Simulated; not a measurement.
## WS2: one change and its effect

System: WS2 (Cm, 12 atoms in the cell).
Method of run A: DFT PBEsol+D3(BJ), scalar-relativistic, plane waves, PAW, no spin polarisation.

The structure derives from an entry of the Crystallography Open Database. Text and figures count atoms from 1; the logs count them from 0 in places.

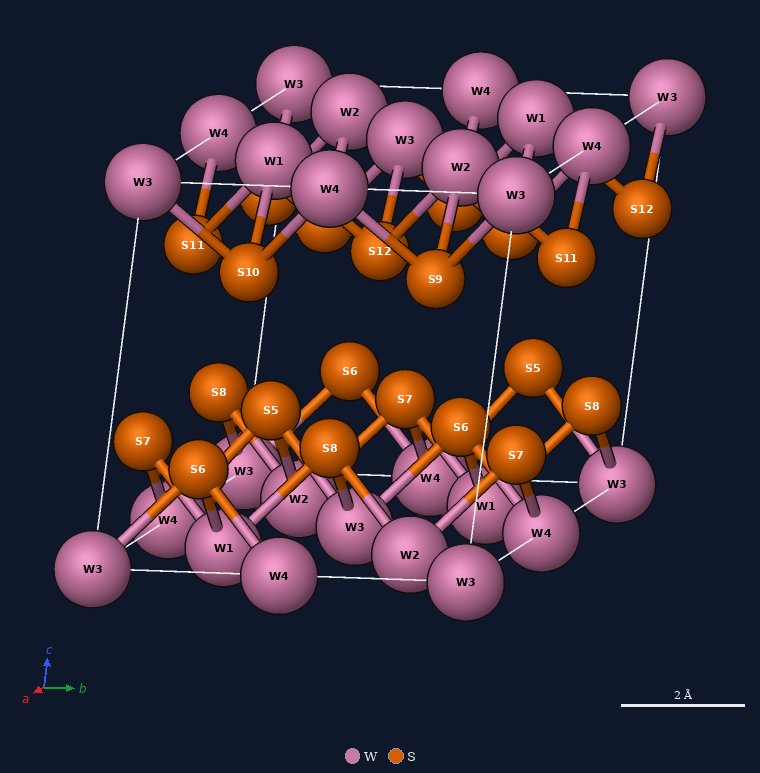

**Figure 1.** The structure as given in the input (ball-and-stick view of the cell 2 times as large as that of the calculation, set on its symmetry axes, seen slightly off an axis; atoms are numbered from 1 in the order of the input). An atom can appear more than once, as a periodic image. Near neighbours in the periodic cell (some may lie outside the picture): W has 6 S at 2.39 to 2.69 Å; S has 3 W at 2.39 to 2.69 Å.

## The input, run A
```yaml
crystal:
  lattice:
    - [-6.2407890192, 0.0, 0.0]
    - [-3.1203945096, 5.4046818303, 0.0]
    - [-3.1203945096, 1.8015606101, -5.8413921014]
  atoms:
    - { symbol: W, position: [0.4993606434, 0.9993606434, 0.0019180698] }
    - { symbol: W, position: [0.4993606434, 0.4993606434, 0.0019180698] }
    - { symbol: W, position: [0.9993606434, 0.9993606434, 0.0019180698] }
    - { symbol: W, position: [0.9993606434, 0.4993606434, 0.0019180698] }
    - { symbol: S, position: [0.2248505392, 0.7876605757, 0.6998283094] }
    - { symbol: S, position: [0.2554860797, 0.2554860797, 0.7335417609] }
    - { symbol: S, position: [0.7554860797, 0.7554860797, 0.7335417609] }
    - { symbol: S, position: [0.7554860797, 0.2554860797, 0.7335417609] }
    - { symbol: S, position: [0.0764532769, 0.5764532769, 0.2706401693] }
    - { symbol: S, position: [0.0764532769, 0.0764532769, 0.2706401693] }
    - { symbol: S, position: [0.5764532769, 0.5764532769, 0.2706401693] }
    - { symbol: S, position: [0.5764532769, 0.0764532769, 0.2706401693] }
basis:
  ecutwfc: 420
kpoints:
  mp_grid: { grid: [6, 6, 6] }
hamiltonian:
  xc: pbesol
  dispersion: d3bj
scf:
  occupations: { method: gaussian, width: 0.05 }
output:
  forces: true
  stress: true
  eigenvalues: true
```

Launched with:
```bash
dft run input.yaml --threads 1 --pin off --max-ram 2560MiB --backend cpu --events-out ev --progress --plain --runs-dir out
```

Hardware: 1 thread of AMD EPYC (Zen 3), 192 GiB of memory available, shared host.

## Output, shortened to warnings, some set-up lines, iterations and results (run A)
```
Basis set: ecut = 420 eV, 3883 PW (Γ), exchange–correlation on 90×90×96 points (8 copies of the dense FFT grid, shifted against one another)
Symmetry: 2 space group operations
k-points: 68 of 216 (time reversal used)
Initial density: superposition of atomic densities (neutral atoms: chi_scale 0, normalization atom), corrected by the library's trained network
[...]
SCF iter   1: F=—  HF=-48120.579994 eV  |F-HF|=—  |Δ(HF+E_count)|=         —  Δρ=7.72e-3  dr2=1.29e-1  ethr=1.77e-3  ⟨swp⟩=6.0  Hψ=18113  notcnv=0
SCF iter   2: F=—  HF=-48120.570105 eV  |F-HF|=—  |Δ(HF+E_count)|=   9.89e-3  Δρ=4.17e-3  dr2=3.41e-2  ethr=1.24e-4  ⟨swp⟩=1.1  Hψ=5050  notcnv=0  defer=17
SCF iter   3: F=—  HF=-48120.569240 eV  |F-HF|=—  |Δ(HF+E_count)|=   8.65e-4  Δρ=4.95e-4  dr2=6.66e-4  ethr=3.28e-5  ⟨swp⟩=2.0  Hψ=6037  notcnv=0  defer=10
SCF iter   4: F=—  HF=-48120.569268 eV  |F-HF|=—  |Δ(HF+E_count)|=   2.82e-5  Δρ=1.24e-4  dr2=3.67e-5  ethr=6.40e-7  ⟨swp⟩=2.0  Hψ=6370  notcnv=0  defer=10
SCF iter   5: F=—  HF=-48120.569284 eV  |F-HF|=—  |Δ(HF+E_count)|=   1.61e-5  Δρ=3.57e-5  dr2=3.58e-6  ethr=3.53e-8  ⟨swp⟩=2.0  Hψ=5650  notcnv=0  defer=18
SCF iter   6: F=—  HF=-48120.569287 eV  |F-HF|=—  |Δ(HF+E_count)|=   2.32e-6  Δρ=7.03e-6  dr2=1.62e-7  ethr=3.44e-9  ⟨swp⟩=2.0  Hψ=6373  notcnv=0  defer=20
SCF iter   7: F=-48120.569287 eV  HF=-48120.569287 eV  |F-HF|=3.63e-9  |Δ(HF+E_count)|=   1.11e-7  Δρ=1.36e-6  dr2=4.12e-9  ethr=9.62e-11  ⟨swp⟩=9.2  Hψ=16507  notcnv=0
SCF 1 converged in 7 iterations: F = -48120.569287 eV  dr2 = 4.12e-9
SCF converged after 7 iterations
Free energy (F): -48120.569287 eV
Harris-Foulkes:  -48120.569287 eV  (|F-HF|=3.63e-9)
Internal energy: -48120.569287 eV  (E = F + TS)
E sigma→0 (E₀):  -48120.569287 eV
Fermi energy:    13.465559 eV
--- Per-component energies (eV) ---
  E_band       = -617.255499
  E_kinetic    = 2672.857291
  E_local      = -6033.116096  (includes V_loc(G=0)·N_el)
  E_nonlocal   = 242.144604
  E_hartree    = 2357.340977
  E_xc         = -1837.728380
  E_vxc        = -1663.917507  (∫ρ·V_xc dr)
  E_paw        = -38418.288226  (= ΣΔE_a)
  E_vpaw       = -549.905994  (= ΣTr[D̂ρ^β])
  E_aug_tail   = -0.000255  (compensation charges beyond the density's cutoff)
  E_ewald      = -7100.141617
  E_disp       = -5.020349  (pairwise vdW)
  E_core_change = 1.382763  (= ΣΔE_core)
  E_smearing   = -0.000000  (= −TS)
  E_closure    = -0.000000  (closes the sum)
  Σ components = -48120.569287   (vs F -48120.569287, Δ=0.00e0)
--- Forces (eV/Å), atoms counted from 1 ---
  atom   1  W      0.01973230     0.01139245     0.13481598
  atom   2  W      0.99137803     0.57237237     0.91757636
  atom   3  W      0.28141001    -0.19319875     0.66982180
  atom   4  W     -0.02661002     0.34030760     0.66982180
  atom   5  S     -1.77331729    -1.02382522    -2.51265296
  atom   6  S     -0.01658633    -0.00957612    -0.10574212
  atom   7  S      0.36174981    -0.03515659    -0.13363890
  atom   8  S      0.15042840     0.33086282    -0.13363890
  atom   9  S     -0.04484056    -0.02588871     0.29234347
  atom  10  S      0.12116757     0.06995613     0.14911226
  atom  11  S      0.03544059    -0.13587769     0.02608604
  atom  12  S     -0.09995324     0.09863130     0.02608604
  max |Σ_I F_I| component: 9.13e-6 eV/Å
--- Stress (GPa, compression-positive) ---
       -1.013923       0.058729      -1.373999
        0.058729      -1.081737      -0.793279
       -1.374000      -0.793279      -3.589322
  P = ⅓ Tr σ = -1.8950 GPa (-18.950 kbar)
```

The input of run B differs as follows (lines with − go, lines with + come):
```diff
-    - { symbol: S, position: [0.2248505392, 0.7876605757, 0.6998283094] }
+    - { symbol: S, position: [0.2677402959, 0.7426162813, 0.7470271415] }
```

Predict how the results change.

With the same functional and potentials, run B lies 34.3 meV per atom lower. The gap on the mesh goes from 0.59 to 0.68 eV. The pressure goes from −1.89 to 1.34 GPa. The largest force goes from 3.241 to 2.209 eV/Å. The number of SCF iterations is the same.

## Output, shortened to warnings, some set-up lines, iterations and results (run B)
```
Basis set: ecut = 420 eV, 3883 PW (Γ), exchange–correlation on 90×90×96 points (8 copies of the dense FFT grid, shifted against one another)
Symmetry: 2 space group operations
k-points: 68 of 216 (time reversal used)
Initial density: superposition of atomic densities (neutral atoms: chi_scale 0, normalization atom), corrected by the library's trained network
[...]
SCF iter   1: F=—  HF=-48120.994644 eV  |F-HF|=—  |Δ(HF+E_count)|=         —  Δρ=7.99e-3  dr2=1.44e-1  ethr=1.77e-3  ⟨swp⟩=6.0  Hψ=18099  notcnv=0
SCF iter   2: F=—  HF=-48120.982421 eV  |F-HF|=—  |Δ(HF+E_count)|=   1.22e-2  Δρ=4.30e-3  dr2=3.81e-2  ethr=1.38e-4  ⟨swp⟩=1.2  Hψ=5067  notcnv=0  defer=24
SCF iter   3: F=—  HF=-48120.981287 eV  |F-HF|=—  |Δ(HF+E_count)|=   1.13e-3  Δρ=5.17e-4  dr2=7.48e-4  ethr=3.66e-5  ⟨swp⟩=2.0  Hψ=6157  notcnv=0  defer=18
SCF iter   4: F=—  HF=-48120.981342 eV  |F-HF|=—  |Δ(HF+E_count)|=   5.53e-5  Δρ=1.38e-4  dr2=4.76e-5  ethr=7.19e-7  ⟨swp⟩=2.0  Hψ=6398  notcnv=0  defer=18
SCF iter   5: F=—  HF=-48120.981352 eV  |F-HF|=—  |Δ(HF+E_count)|=   9.20e-6  Δρ=3.84e-5  dr2=4.29e-6  ethr=4.58e-8  ⟨swp⟩=2.0  Hψ=5879  notcnv=0  defer=20
SCF iter   6: F=—  HF=-48120.981355 eV  |F-HF|=—  |Δ(HF+E_count)|=   3.03e-6  Δρ=7.56e-6  dr2=1.92e-7  ethr=4.12e-9  ⟨swp⟩=2.0  Hψ=6419  notcnv=0  defer=22
SCF iter   7: F=-48120.981355 eV  HF=-48120.981355 eV  |F-HF|=4.23e-9  |Δ(HF+E_count)|=   1.41e-7  Δρ=1.38e-6  dr2=4.03e-9  ethr=9.62e-11  ⟨swp⟩=9.3  Hψ=17623  notcnv=0
SCF 1 converged in 7 iterations: F = -48120.981355 eV  dr2 = 4.03e-9
SCF converged after 7 iterations
Free energy (F): -48120.981355 eV
Harris-Foulkes:  -48120.981355 eV  (|F-HF|=4.23e-9)
Internal energy: -48120.981355 eV  (E = F + TS)
E sigma→0 (E₀):  -48120.981355 eV
Fermi energy:    13.577453 eV
--- Per-component energies (eV) ---
  E_band       = -622.601250
  E_kinetic    = 2679.871742
  E_local      = -6201.788610  (includes V_loc(G=0)·N_el)
  E_nonlocal   = 242.313487
  E_hartree    = 2437.231474
  E_xc         = -1840.178003
  E_vxc        = -1667.063413  (∫ρ·V_xc dr)
  E_paw        = -38418.805942  (= ΣΔE_a)
  E_vpaw       = -550.396855  (= ΣTr[D̂ρ^β])
  E_aug_tail   = -0.000255  (compensation charges beyond the density's cutoff)
  E_ewald      = -7015.991500
  E_disp       = -5.016511  (pairwise vdW)
  E_core_change = 1.382763  (= ΣΔE_core)
  E_smearing   = -0.000000  (= −TS)
  E_closure    = 0.000000  (closes the sum)
  Σ components = -48120.981355   (vs F -48120.981355, Δ=0.00e0)
--- Forces (eV/Å), atoms counted from 1 ---
  atom   1  W      0.02273641     0.01312687    -0.05907796
  atom   2  W     -1.01601967    -0.58659923    -1.04447861
  atom   3  W     -0.11958496     0.04130091    -0.23562465
  atom   4  W     -0.02402484    -0.12421407    -0.23562465
  atom   5  S      1.30191055     0.75165841     1.61795288
  atom   6  S      0.01444808     0.00834160     0.05025304
  atom   7  S     -0.13593651     0.01350033     0.05712073
  atom   8  S     -0.05627663    -0.12447463     0.05712073
  atom   9  S      0.02435566     0.01406175    -0.15022886
  atom  10  S     -0.01532887    -0.00885013    -0.00710516
  atom  11  S     -0.03092046     0.05785286    -0.02515415
  atom  12  S      0.03464182    -0.05570433    -0.02515415
  max |Σ_I F_I| component: 8.27e-7 eV/Å
--- Stress (GPa, compression-positive) ---
        1.158435       0.395926       1.254194
        0.395926       0.701259       0.724109
        1.254194       0.724109       2.165529
  P = ⅓ Tr σ = 1.3417 GPa (13.417 kbar)
```

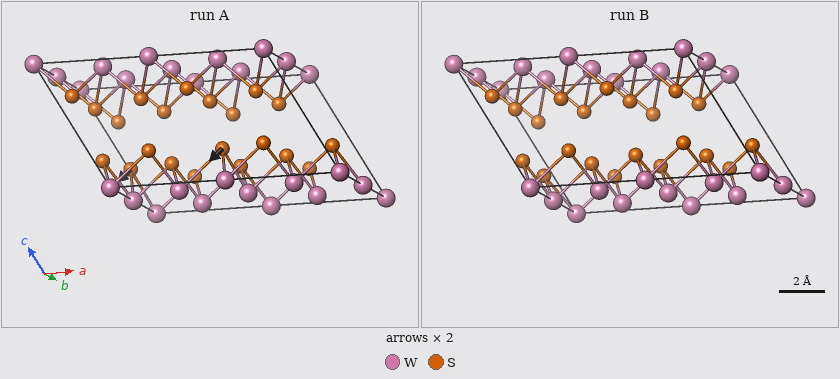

**Figure 2.** The two input geometries at one scale (ball-and-stick view of the cell 2 times as large as that of the calculation, set on its symmetry axes, seen at an oblique angle). The black arrows on the first give the shifts of the atoms relative to the cell, magnified 2 times. The largest move is that of an S atom, 0.42 Å. W stays in place. The cell stays as it was. Among the contacts that change: S–W 2.688 → 2.268 Å, S–W 2.450 → 2.374 Å.

## The two runs side by side

```csv
quantity,run A,run B
outcome,converged,converged
free energy per atom (eV),−4010.0474,−4010.0818
gap on the mesh (eV),0.59,0.68
pressure (GPa),−1.89,1.34
largest force (eV/Å),3.241,2.209
SCF iterations,7,7
irreducible k-points,68,68
plane waves at Γ,3883,3883
wall time (shared host),61 s,62 s
```

For both runs: Spin–orbit coupling is left out, which matters for W.
